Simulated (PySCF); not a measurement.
# F2PtS at other levels of theory

Aim: see what other levels and later steps give for F2PtS.

Method: each script names its method and basis; program: PySCF 2.14.0.

3 further runs of the same task are left out: 3 that didn't finish.

## 1. Where the work starts

F2PtS: 4 atoms, charge 0, spin multiplicity 1.

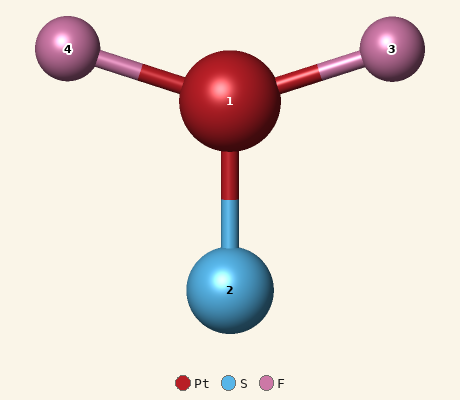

Start geometry, drawn with platinum red, sulfur blue, fluorine pink; atoms are numbered from 1 in the order of the file.

Coordinates:

```csv
atom,x (Å),y (Å),z (Å)
Pt1,0.0876,0.1516,-0.0050
S2,-0.9821,-1.7009,0.0568
F3,1.9683,-0.2525,-0.0221
F4,-1.2027,1.5784,-0.0221
```

## 2. The run that the others are compared with

Contents of input.py:

```python
from pyscf import gto, scf, mp

mol = gto.M(
    atom='Pt 0.0876 0.1516 -0.005; S -0.9821 -1.7009 0.0568; F 1.9683 -0.2525 -0.0221; F -1.2027 1.5784 -0.0221',
    basis='jorge-dzp-dkh',
    charge=0,
    spin=0,
    verbose=4,
)
mf = scf.RHF(mol)
mf = mf.sfx2c1e()
mf.kernel()
mp.MP2(mf, frozen=30).kernel()
mf.dip_moment()
print('orbital energies (hartree):', mf.mo_energy[..., max(0, mol.nelec[1]-3):mol.nelec[0]+3].round(4))
```

On the command line:

```console
$ OMP_NUM_THREADS=1 python input.py
```

The log of the run, cut to the lines that bear on the results:

```text
[lines on the frontier levels of each cycle are left out]
PySCF version 2.14.0

[INPUT] verbose = 4
[INPUT] num. atoms = 4
[INPUT] num. electrons = 112
[INPUT] charge = 0
[INPUT] spin (= nelec alpha-beta = 2S) = 0
[INPUT] symmetry False subgroup None
[INPUT] Mole.unit = angstrom
[INPUT] Symbol           X                Y                Z      unit          X                Y                Z       unit  Magmom
[INPUT]  1 Pt     0.087600000000   0.151600000000  -0.005000000000 AA    0.165540008512   0.286482480484  -0.009448630623 Bohr   0.0
[INPUT]  2 S     -0.982100000000  -1.700900000000   0.056800000000 AA   -1.855900026935  -3.214235165273   0.107336443875 Bohr   0.0
[INPUT]  3 F      1.968300000000  -0.252500000000  -0.022100000000 AA    3.719547930981  -0.477155846453  -0.041762947353 Bohr   0.0
[INPUT]  4 F     -1.202700000000   1.578400000000  -0.022100000000 AA   -2.272773610014   2.982743715013  -0.041762947353 Bohr   0.0

nuclear repulsion = 752.86703178857
number of shells = 47
number of NR pGTOs = 248
number of NR cGTOs = 117
basis = jorge-dzp-dkh
ecp = {}

******** <class 'pyscf.x2c.sfx2c1e.sfX2C1eRHF'> ********
method = sfX2C1eRHF
initial guess = minao
damping factor = 0
level_shift factor = 0
DIIS = <class 'pyscf.scf.diis.CDIIS'>
diis_start_cycle = 1
diis_space = 8
diis_damp = 0
SCF conv_tol = 1e-09
SCF conv_tol_grad = None
SCF max_cycles = 50
direct_scf = True
direct_scf_tol = 1e-13

******** <class 'pyscf.x2c.sfx2c1e.SpinFreeX2CHelper'> ********
approx = 1e
xuncontract = 1
Set gradient conv threshold to 3.16228e-05
Initial guess from minao.
init E= -18974.5571211294
cycle= 1 E= -18980.6758847241  delta_E= -6.12  |g|= 1.16  |ddm|= 2.93
cycle= 2 E= -18980.6567238912  delta_E= 0.0192  |g|= 1.23  |ddm|= 2.29
cycle= 3 E= -18980.9372093967  delta_E= -0.28  |g|= 0.238  |ddm|= 1.15
cycle= 4 E= -18980.9485174808  delta_E= -0.0113  |g|= 0.0821  |ddm|= 0.324
cycle= 5 E= -18980.9512546272  delta_E= -0.00274  |g|= 0.037  |ddm|= 0.144
cycle= 6 E= -18980.9522924457  delta_E= -0.00104  |g|= 0.0134  |ddm|= 0.118
cycle= 7 E= -18980.9526574861  delta_E= -0.000365  |g|= 0.00904  |ddm|= 0.0564
cycle= 8 E= -18980.9528756729  delta_E= -0.000218  |g|= 0.00589  |ddm|= 0.0477
cycle= 9 E= -18980.9530230196  delta_E= -0.000147  |g|= 0.00362  |ddm|= 0.052
cycle= 10 E= -18980.9530782109  delta_E= -5.52e-05  |g|= 0.00134  |ddm|= 0.0439
cycle= 11 E= -18980.9530837215  delta_E= -5.51e-06  |g|= 0.000794  |ddm|= 0.0108
cycle= 12 E= -18980.9530855286  delta_E= -1.81e-06  |g|= 0.000624  |ddm|= 0.00552
cycle= 13 E= -18980.95308672  delta_E= -1.19e-06  |g|= 0.000314  |ddm|= 0.00453
cycle= 14 E= -18980.9530871233  delta_E= -4.03e-07  |g|= 0.000122  |ddm|= 0.00387
cycle= 15 E= -18980.9530871441  delta_E= -2.08e-08  |g|= 5.28e-05  |ddm|= 0.000881
cycle= 16 E= -18980.953087145  delta_E= -9.28e-10  |g|= 1.44e-05  |ddm|= 0.000205
Extra cycle  E= -18980.9530871451  delta_E= -1.02e-10  |g|= 1.08e-05  |ddm|= 2.71e-05
converged SCF energy = -18980.9530871451

******** <class 'pyscf.mp.mp2.RMP2'> ********
nocc = 26, nmo = 87
frozen orbitals 30
E(RMP2) = -18981.9875745365  E_corr = -1.03448739137924
E(SCS-RMP2) = -18981.9124319919  E_corr = -0.9593448468308
E_corr(same-spin) = -0.325430795566482
E_corr(oppo-spin) = -0.709056595812755
Dipole moment(X, Y, Z, Debye): -0.28471, -0.49392,  0.01660
orbital energies (hartree): [-0.4475 -0.4382 -0.389  -0.0698 -0.0185  0.0804]
```

Run time: 9.6 s. Hardware: 1 thread of Arm Neoverse N1, shared host; peak memory 0.4 GiB.

In short: E(SCF) = -18980.953087 Eh, E(MP2) − E(SCF) = -1.03449 Eh, μ = 0.57 D (of the SCF density).

## 3. 0.5*hf+0.5*b88,lyp (RKS)

Edit 1 changes functional: none (Hartree–Fock) → 0.5*hf+0.5*b88,lyp; SCF type: RHF → RKS; step after the SCF: mp2 → analyze.

Contents of input.py:

```python
from pyscf import gto, dft

mol = gto.M(
    atom='Pt 0.0876 0.1516 -0.005; S -0.9821 -1.7009 0.0568; F 1.9683 -0.2525 -0.0221; F -1.2027 1.5784 -0.0221',
    basis='jorge-dzp-dkh',
    charge=0,
    spin=0,
    verbose=4,
)
mf = dft.RKS(mol, xc='0.5*hf+0.5*b88,lyp')
mf = mf.sfx2c1e()
mf.kernel()
mf.analyze()
print('orbital energies (hartree):', mf.mo_energy[..., max(0, mol.nelec[1]-3):mol.nelec[0]+3].round(4))
```

On the command line:

```console
$ OMP_NUM_THREADS=1 python input.py
```

The log of the run:

```text
[... 22 set-up lines left out, the same as in an earlier log ...]
******** <class 'pyscf.x2c.sfx2c1e.sfX2C1eRKS'> ********
method = sfX2C1eRKS
[... 12 set-up lines left out, the same as in an earlier log ...]
XC library pyscf.dft.libxc version 7.0.0
    S. Lehtola, C. Steigemann, M. J.T. Oliveira, and M. A.L. Marques.,  SoftwareX 7, 1–5 (2018)
XC functionals = 0.5*hf+0.5*b88,lyp
    A. D. Becke.,  Phys. Rev. A 38, 3098 (1988)
    C. Lee, W. Yang, and R. G. Parr.,  Phys. Rev. B 37, 785 (1988)
    B. Miehlich, A. Savin, H. Stoll, and H. Preuss.,  Chem. Phys. Lett. 157, 200 (1989)
radial grids:
    Treutler-Ahlrichs [JCP 102, 346 (1995); DOI:10.1063/1.469408] (M4) radial grids
[... 1 set-up line left out, the same as in an earlier log ...]
becke partition: Becke, JCP 88, 2547 (1988); DOI:10.1063/1.454033
pruning grids: <function nwchem_prune>
grids dens level: 3
symmetrized grids: False
atomic radii adjust function: <function treutler_atomic_radii_adjust>
small_rho_cutoff = 0
[... 6 set-up lines left out, the same as in an earlier log ...]
tot grids = 71712
init E= -18981.8231704738
  HOMO = -0.24965742958866  LUMO = -0.21971567626036  gap/eV = 0.81476
cycle= 1 E= -18987.2556139743  delta_E= -5.43  |g|= 1.57  |ddm|= 3.41
  HOMO = -0.262768643687859  LUMO = -0.242441065027274  gap/eV = 0.55314
cycle= 2 E= -18985.3996154919  delta_E= 1.86  |g|= 3.31  |ddm|= 4.79
  HOMO = -0.32984194231198  LUMO = -0.18849283751531  gap/eV = 3.84631
cycle= 3 E= -18987.7811100907  delta_E= -2.38  |g|= 0.398  |ddm|= 3.33
  HOMO = -0.292428264715488  LUMO = -0.160275021958342  gap/eV = 3.59607
cycle= 4 E= -18987.7736042735  delta_E= 0.00751  |g|= 0.407  |ddm|= 0.604
  HOMO = -0.30949424045038  LUMO = -0.155850584882967  gap/eV = 4.18086
cycle= 5 E= -18987.8132666406  delta_E= -0.0397  |g|= 0.0157  |ddm|= 0.344
  HOMO = -0.311013145439451  LUMO = -0.155910095726705  gap/eV = 4.22057
cycle= 6 E= -18987.813427328  delta_E= -0.000161  |g|= 0.0105  |ddm|= 0.0469
  HOMO = -0.310895815184084  LUMO = -0.15547004351049  gap/eV = 4.22935
cycle= 7 E= -18987.8134719398  delta_E= -4.46e-05  |g|= 0.0031  |ddm|= 0.0159
  HOMO = -0.311273639091068  LUMO = -0.155963941287529  gap/eV = 4.22619
cycle= 8 E= -18987.8134861036  delta_E= -1.42e-05  |g|= 0.00122  |ddm|= 0.0128
  HOMO = -0.311276475346284  LUMO = -0.156030817379982  gap/eV = 4.22445
cycle= 9 E= -18987.8134883125  delta_E= -2.21e-06  |g|= 0.00108  |ddm|= 0.00584
  HOMO = -0.311327279706044  LUMO = -0.156059730336833  gap/eV = 4.22505
cycle= 10 E= -18987.8134887456  delta_E= -4.33e-07  |g|= 0.000216  |ddm|= 0.00191
  HOMO = -0.311304994583636  LUMO = -0.156049541062118  gap/eV = 4.22472
cycle= 11 E= -18987.8134887814  delta_E= -3.59e-08  |g|= 0.000106  |ddm|= 0.000768
  HOMO = -0.311301359211324  LUMO = -0.15604801291255  gap/eV = 4.22466
cycle= 12 E= -18987.8134887867  delta_E= -5.31e-09  |g|= 4.47e-05  |ddm|= 0.000169
  HOMO = -0.311302268931304  LUMO = -0.156049575717787  gap/eV = 4.22464
cycle= 13 E= -18987.8134887903  delta_E= -3.61e-09  |g|= 2.83e-05  |ddm|= 0.000199
  HOMO = -0.311297623220237  LUMO = -0.156045995780911  gap/eV = 4.22461
cycle= 14 E= -18987.8134887931  delta_E= -2.76e-09  |g|= 1.42e-05  |ddm|= 0.000279
  HOMO = -0.311297222502578  LUMO = -0.156045831672725  gap/eV = 4.22461
cycle= 15 E= -18987.8134887937  delta_E= -6.18e-10  |g|= 6.89e-06  |ddm|= 0.000147
  HOMO = -0.311296853668984  LUMO = -0.156045883451063  gap/eV = 4.22459
Extra cycle  E= -18987.8134887937  delta_E= -1.09e-11  |g|= 8.5e-06  |ddm|= 2.02e-05
converged SCF energy = -18987.8134887937
**** SCF Summaries ****
Total Energy =                      -18987.813488793730357
Nuclear Repulsion Energy =             752.867031788569761
One-electron Energy =               -27452.116053068439214
Two-electron Energy =                 7711.435532486138982
Two-electron Coulomb Energy =         8116.295008320510533
DFT Exchange-Correlation Energy =     -404.859475834371665
HOMO-LUMO gap [eV] =                     4.224594080579360
**** MO energy ****
MO #1   energy= -2887.93002136478  occ= 2
MO #2   energy= -510.364685846072  occ= 2
MO #3   energy= -446.650317148048  occ= 2
MO #4   energy= -446.650274033688  occ= 2
MO #5   energy= -446.648449505105  occ= 2
MO #6   energy= -122.230120617036  occ= 2
MO #7   energy= -103.14128295386   occ= 2
MO #8   energy= -103.140998206308  occ= 2
MO #9   energy= -103.132870395068  occ= 2
MO #10  energy= -90.420493775767   occ= 2
MO #11  energy= -81.5276520994308  occ= 2
MO #12  energy= -81.527646365911   occ= 2
MO #13  energy= -81.5238417032781  occ= 2
MO #14  energy= -81.5238028476508  occ= 2
MO #15  energy= -81.5223560141209  occ= 2
MO #16  energy= -27.389163940687   occ= 2
MO #17  energy= -25.3462309279439  occ= 2
MO #18  energy= -25.3462089577651  occ= 2
MO #19  energy= -20.9531289299131  occ= 2
MO #20  energy= -20.950231104728   occ= 2
MO #21  energy= -20.9239244969046  occ= 2
MO #22  energy= -11.6507057124498  occ= 2
MO #23  energy= -11.6494350629386  occ= 2
MO #24  energy= -11.627430615125   occ= 2
MO #25  energy= -11.6259083146922  occ= 2
MO #26  energy= -11.6210127631035  occ= 2
MO #27  energy= -8.45242698958475  occ= 2
MO #28  energy= -6.26285288236165  occ= 2
MO #29  energy= -6.26172597343666  occ= 2
MO #30  energy= -6.2541294694477   occ= 2
MO #31  energy= -4.42259170983393  occ= 2
MO #32  energy= -3.81757421968185  occ= 2
MO #33  energy= -3.81754870743657  occ= 2
MO #34  energy= -3.79741670319159  occ= 2
MO #35  energy= -3.79665796173364  occ= 2
MO #36  energy= -3.78848853033528  occ= 2
MO #37  energy= -3.78704482510806  occ= 2
MO #38  energy= -3.78510330990972  occ= 2
MO #39  energy= -2.72097544673581  occ= 2
MO #40  energy= -2.71689274667526  occ= 2
MO #41  energy= -2.65629883821695  occ= 2
MO #42  energy= -1.33038602515953  occ= 2
MO #43  energy= -1.32009763696752  occ= 2
MO #44  energy= -0.843652949752809 occ= 2
MO #45  energy= -0.606512562434426 occ= 2
MO #46  energy= -0.573989845500245 occ= 2
MO #47  energy= -0.548253126364138 occ= 2
MO #48  energy= -0.530622100743148 occ= 2
MO #49  energy= -0.524564123375193 occ= 2
MO #50  energy= -0.517674219898784 occ= 2
MO #51  energy= -0.480540236453413 occ= 2
MO #52  energy= -0.445763413096109 occ= 2
MO #53  energy= -0.394750641365897 occ= 2
MO #54  energy= -0.361040039005814 occ= 2
MO #55  energy= -0.354927141819952 occ= 2
MO #56  energy= -0.311296853668984 occ= 2
MO #57  energy= -0.156045883451063 occ= 0
MO #58  energy= -0.122159782996714 occ= 0
MO #59  energy= 0.0161807832244631 occ= 0
MO #60  energy= 0.0219075394878778 occ= 0
MO #61  energy= 0.0873089399677658 occ= 0
MO #62  energy= 0.0904469145586451 occ= 0
MO #63  energy= 0.188295093161219  occ= 0
MO #64  energy= 0.250454540447054  occ= 0
MO #65  energy= 0.285784409279594  occ= 0
MO #66  energy= 0.287737113564388  occ= 0
MO #67  energy= 0.430161454355378  occ= 0
MO #68  energy= 0.458650753336031  occ= 0
MO #69  energy= 0.462907465238568  occ= 0
MO #70  energy= 0.606716615515312  occ= 0
MO #71  energy= 0.623883228050263  occ= 0
MO #72  energy= 0.624911280884934  occ= 0
MO #73  energy= 0.646077314757767  occ= 0
MO #74  energy= 0.670096023244028  occ= 0
MO #75  energy= 0.862084528674543  occ= 0
MO #76  energy= 0.868965578291999  occ= 0
MO #77  energy= 0.893599237619906  occ= 0
MO #78  energy= 0.93455734113807   occ= 0
MO #79  energy= 0.969541818243058  occ= 0
MO #80  energy= 0.987326472746239  occ= 0
MO #81  energy= 1.03485677543087   occ= 0
MO #82  energy= 1.39567829359116   occ= 0
MO #83  energy= 1.50177209845481   occ= 0
MO #84  energy= 1.51726381059621   occ= 0
MO #85  energy= 1.55352868223071   occ= 0
MO #86  energy= 1.56915399376869   occ= 0
MO #87  energy= 1.58611847280497   occ= 0
MO #88  energy= 1.64017316033766   occ= 0
MO #89  energy= 1.64176574329571   occ= 0
MO #90  energy= 1.68107356395609   occ= 0
MO #91  energy= 1.68710734709591   occ= 0
MO #92  energy= 1.69515068007328   occ= 0
MO #93  energy= 1.71260286132937   occ= 0
MO #94  energy= 1.72227567973798   occ= 0
MO #95  energy= 1.75321548454846   occ= 0
MO #96  energy= 2.02641922676395   occ= 0
MO #97  energy= 2.236624139499     occ= 0
MO #98  energy= 2.35371331762953   occ= 0
MO #99  energy= 2.85165951549319   occ= 0
MO #100 energy= 2.85558243364678   occ= 0
MO #101 energy= 3.10581547721127   occ= 0
MO #102 energy= 3.81239970094099   occ= 0
MO #103 energy= 3.81265438558409   occ= 0
MO #104 energy= 3.81300114967856   occ= 0
MO #105 energy= 3.81371575021008   occ= 0
MO #106 energy= 3.81964140201572   occ= 0
MO #107 energy= 3.82427933955563   occ= 0
MO #108 energy= 3.83726884853994   occ= 0
MO #109 energy= 3.85334007577358   occ= 0
MO #110 energy= 4.04904384505139   occ= 0
MO #111 energy= 4.15400342292059   occ= 0
MO #112 energy= 23.1709264383237   occ= 0
MO #113 energy= 42.4607944615558   occ= 0
MO #114 energy= 42.6301437889464   occ= 0
MO #115 energy= 113.436056996147   occ= 0
MO #116 energy= 146.882011338453   occ= 0
MO #117 energy= 733.730218546322   occ= 0
 ** Mulliken pop on meta-lowdin orthogonal AOs  **
 ** Mulliken pop  **
pop of  0 Pt 1s           2.00000
pop of  0 Pt 2s           2.00000
pop of  0 Pt 3s           1.99998
pop of  0 Pt 4s           1.99975
pop of  0 Pt 5s           1.99835
pop of  0 Pt 6s           0.85931
pop of  0 Pt 7s           0.03511
pop of  0 Pt 8s           0.01192
pop of  0 Pt 2px          2.00000
pop of  0 Pt 2py          2.00000
pop of  0 Pt 2pz          2.00000
pop of  0 Pt 3px          2.00000
pop of  0 Pt 3py          1.99999
pop of  0 Pt 3pz          2.00000
pop of  0 Pt 4px          1.99999
pop of  0 Pt 4py          1.99999
pop of  0 Pt 4pz          1.99999
pop of  0 Pt 5px          1.99748
pop of  0 Pt 5py          1.99772
pop of  0 Pt 5pz          1.99799
pop of  0 Pt 6px          0.03241
pop of  0 Pt 6py          0.02474
pop of  0 Pt 6pz          0.03213
pop of  0 Pt 7px          0.00526
pop of  0 Pt 7py          0.00626
pop of  0 Pt 7pz          0.00159
pop of  0 Pt 8px          0.00129
pop of  0 Pt 8py          0.00095
pop of  0 Pt 8pz          0.00100
pop of  0 Pt 3dxy         1.99999
pop of  0 Pt 3dyz         2.00000
pop of  0 Pt 3dz^2        1.99999
pop of  0 Pt 3dxz         2.00000
pop of  0 Pt 3dx2-y2      1.99999
pop of  0 Pt 4dxy         1.99846
pop of  0 Pt 4dyz         1.99903
pop of  0 Pt 4dz^2        1.99890
pop of  0 Pt 4dxz         1.99903
pop of  0 Pt 4dx2-y2      1.99855
pop of  0 Pt 5dxy         0.92165
pop of  0 Pt 5dyz         1.98918
pop of  0 Pt 5dz^2        1.69388
pop of  0 Pt 5dxz         1.99370
pop of  0 Pt 5dx2-y2      1.00757
pop of  0 Pt 6dxy         0.00230
pop of  0 Pt 6dyz         0.00169
pop of  0 Pt 6dz^2        0.00181
pop of  0 Pt 6dxz         0.00223
pop of  0 Pt 6dx2-y2      0.00188
pop of  0 Pt 4f-3         1.99917
pop of  0 Pt 4f-2         1.99911
pop of  0 Pt 4f-1         1.99906
pop of  0 Pt 4f+0         1.99904
pop of  0 Pt 4f+1         1.99906
pop of  0 Pt 4f+2         1.99911
pop of  0 Pt 4f+3         1.99916
pop of  0 Pt 5f-3         0.00318
pop of  0 Pt 5f-2         0.00148
pop of  0 Pt 5f-1         0.00166
pop of  0 Pt 5f+0         0.00163
pop of  0 Pt 5f+1         0.00178
pop of  0 Pt 5f+2         0.00122
pop of  0 Pt 5f+3         0.00269
pop of  1 S 1s            2.00000
pop of  1 S 2s            1.99994
pop of  1 S 3s            1.91601
pop of  1 S 4s            0.00162
pop of  1 S 5s            0.00021
pop of  1 S 6s            0.00022
pop of  1 S 7s            0.00004
pop of  1 S 2px           1.99991
pop of  1 S 2py           1.99993
pop of  1 S 2pz           1.99999
pop of  1 S 3px           1.13644
pop of  1 S 3py           1.18428
pop of  1 S 3pz           1.98055
pop of  1 S 4px           0.00167
pop of  1 S 4py           0.00244
pop of  1 S 4pz           0.00046
pop of  1 S 5px           0.00015
pop of  1 S 5py           0.00026
pop of  1 S 5pz           0.00004
pop of  1 S 3dxy          0.01153
pop of  1 S 3dyz          0.00647
pop of  1 S 3dz^2         0.00450
pop of  1 S 3dxz          0.00249
pop of  1 S 3dx2-y2       0.01341
pop of  2 F 1s            1.99999
pop of  2 F 2s            1.95363
pop of  2 F 3s            0.00249
pop of  2 F 4s            0.00014
pop of  2 F 2px           1.68708
pop of  2 F 2py           1.91462
pop of  2 F 2pz           1.99172
pop of  2 F 3px           0.00294
pop of  2 F 3py           0.00212
pop of  2 F 3pz           0.00201
pop of  2 F 3dxy          0.00046
pop of  2 F 3dyz          0.00002
pop of  2 F 3dz^2         0.00028
pop of  2 F 3dxz          0.00034
pop of  2 F 3dx2-y2       0.00070
pop of  3 F 1s            1.99999
pop of  3 F 2s            1.95363
pop of  3 F 3s            0.00249
pop of  3 F 4s            0.00014
pop of  3 F 2px           1.82536
pop of  3 F 2py           1.77634
pop of  3 F 2pz           1.99172
pop of  3 F 3px           0.00219
pop of  3 F 3py           0.00287
pop of  3 F 3pz           0.00201
pop of  3 F 3dxy          0.00075
pop of  3 F 3dyz          0.00019
pop of  3 F 3dz^2         0.00028
pop of  3 F 3dxz          0.00017
pop of  3 F 3dx2-y2       0.00041
 ** Mulliken atomic charges  **
charge of    0Pt =      1.37964
charge of    1S =     -0.26256
charge of    2F =     -0.55854
charge of    3F =     -0.55855
Dipole moment(X, Y, Z, Debye): -0.24789, -0.43005,  0.01444
orbital energies (hartree): [-0.361  -0.3549 -0.3113 -0.156  -0.1222  0.0162]
```

Run time: 25 s. Hardware: 1 thread of Arm Neoverse N1, shared host; peak memory 0.62 GiB.

This run: E(SCF) = -18987.813489 Eh, 15 cycles, μ = 0.50 D.

## 4. Stability test

Edit 2 changes step after the SCF: mp2 → stability.

Changes to input.py since step 2:

```diff
@@ -1,2 +1,2 @@
-from pyscf import gto, scf, mp
+from pyscf import gto, scf
 
@@ -12,3 +12,3 @@
 mf.kernel()
-mp.MP2(mf, frozen=30).kernel()
+mf.stability(internal=True, external=True)
 mf.dip_moment()
```

On the command line:

```console
$ OMP_NUM_THREADS=1 python input.py
```

The log of the run, cut to the lines that bear on the results:

```text
[lines on the frontier levels of each cycle are left out]
[... 42 set-up lines left out, the same as in an earlier log ...]
init E= -18974.5571211294
cycle= 1 E= -18980.6758847241  delta_E= -6.12  |g|= 1.16  |ddm|= 2.93
cycle= 2 E= -18980.6567238912  delta_E= 0.0192  |g|= 1.23  |ddm|= 2.29
cycle= 3 E= -18980.9372093967  delta_E= -0.28  |g|= 0.238  |ddm|= 1.15
cycle= 4 E= -18980.9485174808  delta_E= -0.0113  |g|= 0.0821  |ddm|= 0.324
cycle= 5 E= -18980.9512546272  delta_E= -0.00274  |g|= 0.037  |ddm|= 0.144
cycle= 6 E= -18980.9522924457  delta_E= -0.00104  |g|= 0.0134  |ddm|= 0.118
cycle= 7 E= -18980.9526574861  delta_E= -0.000365  |g|= 0.00904  |ddm|= 0.0564
cycle= 8 E= -18980.9528756729  delta_E= -0.000218  |g|= 0.00589  |ddm|= 0.0477
cycle= 9 E= -18980.9530230196  delta_E= -0.000147  |g|= 0.00362  |ddm|= 0.052
cycle= 10 E= -18980.9530782109  delta_E= -5.52e-05  |g|= 0.00134  |ddm|= 0.0439
cycle= 11 E= -18980.9530837215  delta_E= -5.51e-06  |g|= 0.000794  |ddm|= 0.0108
cycle= 12 E= -18980.9530855286  delta_E= -1.81e-06  |g|= 0.000624  |ddm|= 0.00552
cycle= 13 E= -18980.95308672  delta_E= -1.19e-06  |g|= 0.000314  |ddm|= 0.00453
cycle= 14 E= -18980.9530871233  delta_E= -4.03e-07  |g|= 0.000122  |ddm|= 0.00387
cycle= 15 E= -18980.9530871441  delta_E= -2.08e-08  |g|= 5.28e-05  |ddm|= 0.000881
cycle= 16 E= -18980.953087145  delta_E= -9.28e-10  |g|= 1.44e-05  |ddm|= 0.000205
Extra cycle  E= -18980.9530871451  delta_E= -1.02e-10  |g|= 1.08e-05  |ddm|= 2.71e-05
converged SCF energy = -18980.9530871451
rhf_internal: lowest eigs of H = [0.03013198 0.16881477 0.16979468]
<class 'pyscf.x2c.sfx2c1e.sfX2C1eRHF'> wavefunction is stable in the internal stability analysis
rhf_real2complex: lowest eigs of H = [-0.01442348  0.02607823  0.03392758]
<class 'pyscf.x2c.sfx2c1e.sfX2C1eRHF'> wavefunction has an real -> complex instability
rhf_external: lowest eigs of H = [-0.1236638  -0.05603903 -0.02058397]
<class 'pyscf.x2c.sfx2c1e.sfX2C1eRHF'> wavefunction has an RHF/RKS -> UHF/UKS instability
Dipole moment(X, Y, Z, Debye): -0.28471, -0.49392,  0.01660
orbital energies (hartree): [-0.4475 -0.4382 -0.389  -0.0698 -0.0185  0.0804]
```

Run time: 32 s. Hardware: 1 thread of Arm Neoverse N1, shared host.

Result: E(SCF) = -18980.953087 Eh (no change), μ = 0.57 D, internal stable; real -> complex unstable; RHF/RKS -> UHF/UKS unstable.

## 5. Comparison

```csv
run,E(SCF) (hartree),from base (eV),cycles,gap (eV),SCF dipole (D),after the SCF
base,-18980.953087,0,16,8.69,0.57,"MP2 correlation -28.150 eV, core frozen"
"0.5*hf+0.5*b88,lyp (RKS)",-18987.813489,not comparable,15,4.23,0.50,n/a
stability test,-18980.953087,0.0000,16,8.69,0.57,"unstable: real -> complex, RHF/RKS -> UHF/UKS"
```

Wall time on 1 thread of Arm Neoverse N1, shared host, start-up included: base 9.6 s; 0.5*hf+0.5*b88,lyp (RKS) 25 s; stability test 32 s.

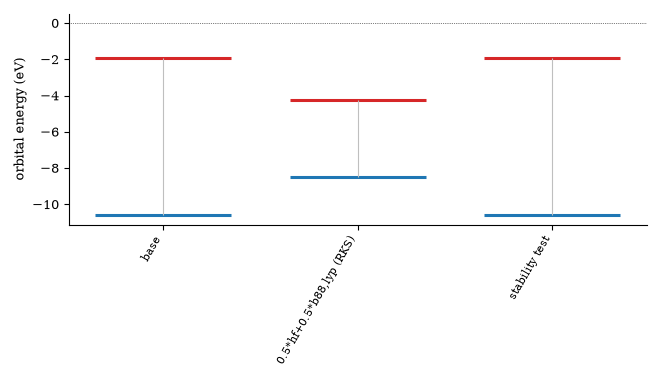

Frontier levels by run: filled blue, empty red.

**Reading.** Total energies of different functionals can't be compared with each other; differences within one functional can. The dearest run is “stability test”, at 32 s against 9.6 s.
